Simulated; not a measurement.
# A wrong correction and its price: V_H(2) in BaH₂

An H vacancy (V_H(2)) in BaH₂ (Pnma), in a supercell of 96 atoms. The energies are PBEsol results of an electronic-structure code. The number in brackets tells inequivalent sites apart, in the order of the run's input. The same total energies are turned into formation energies twice: with the image charges screened by the host's static dielectric constant, and with no screening of the image charge.

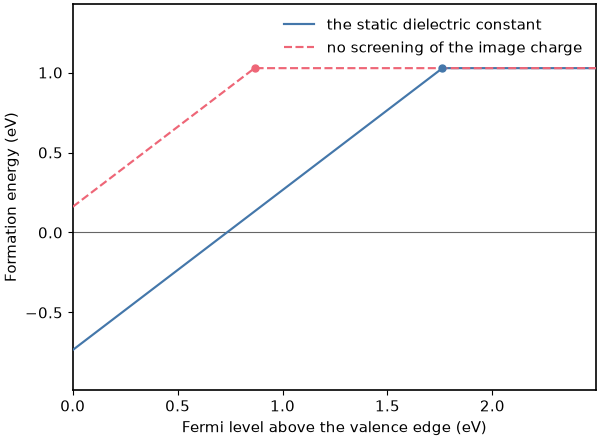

| charge state | static dielectric constant (eV) | no screening of the image charge (eV) | difference (eV) |
| --- | --- | --- | --- |
| +1 | −0.73 | 0.16 | 0.90 |
| 0 | 1.03 | 1.03 | 0.00 |

The image correction then takes the full Coulomb energy of point charges in vacuum; the state +1 shifts up by 0.90 eV, while the neutral one stays. ε(+1/0) moves from 1.76 to 0.87 eV above the valence edge. Energies are for the Fermi level at the valence edge, with pure elements as references.

Unless a measurement is named, the values are calculated.

Measured cost of this study's runs, whether or not they are used above, all on 4 threads of Arm Neoverse V2, shared host:

| run | level | formula | atoms | charge | k-mesh | cutoff | runs | wall time |
| --- | --- | --- | --- | --- | --- | --- | --- | --- |
| relaxation of atoms | PBEsol | Ba32H63 | 95 | -1 | 1×1×1 | 420 eV | 1 | 2.5 min |
| relaxation of atoms | PBEsol, spin-polarised | Ba32H63 | 95 | 0 | 1×1×1 | 420 eV | 1 | 2.9 min |
| relaxation of atoms | PBEsol | Ba32H63 | 95 | +1 | 1×1×1 | 420 eV | 1 | 94 s |
| relaxation of atoms | PBEsol, spin-polarised | Ba32H63 | 95 | -1 | 1×1×1 | 420 eV | 1 | 3 min |
| relaxation of atoms | PBEsol | BaH2 | 24 | 0 | 2×1×2 | 420 eV | 1 | 6.7 s |
| SCF and bands | PBEsol | BaH2 | 12 | 0 | 4×7×4 | 420 eV | 2 | 42 to 44 s each |
| SCF, from a saved state | PBEsol | Ba32H63 | 95 | -1 | 2×2×2 | 420 eV | 1 | 2.5 min |
| SCF, from a saved state | PBEsol, spin-polarised | Ba32H63 | 95 | 0 | 2×2×2 | 420 eV | 3 | 6.4 to 7.5 min each |
| SCF and fields at the nuclei, from a saved state | PBEsol, spin-polarised | Ba32H63 | 95 | 0 | 2×2×2 | 420 eV | 1 | 7.7 min |
| SCF, from a saved state | PBEsol | Ba32H63 | 95 | +1 | 2×2×2 | 420 eV | 1 | 2.3 min |
| SCF and fields at the nuclei, from a saved state | PBEsol, spin-polarised | Ba32H63 | 95 | -1 | 2×2×2 | 420 eV | 1 | 7.1 min |
| SCF | PBEsol | BaH2 | 24 | 0 | 4×2×4 | 420 eV | 1 | 11 s |
| place-levels (post-processing) | PBEsol | Ba32H63 | 95 | 0 | – | – | 1 | 0.48 s |
| place-levels (post-processing) (altered settings) | PBEsol | Ba32H63 | 95 | 0 | – | – | 1 | 0.46 s |

Each time is that of one step. Some steps read the files of earlier runs, which need not all be listed here.
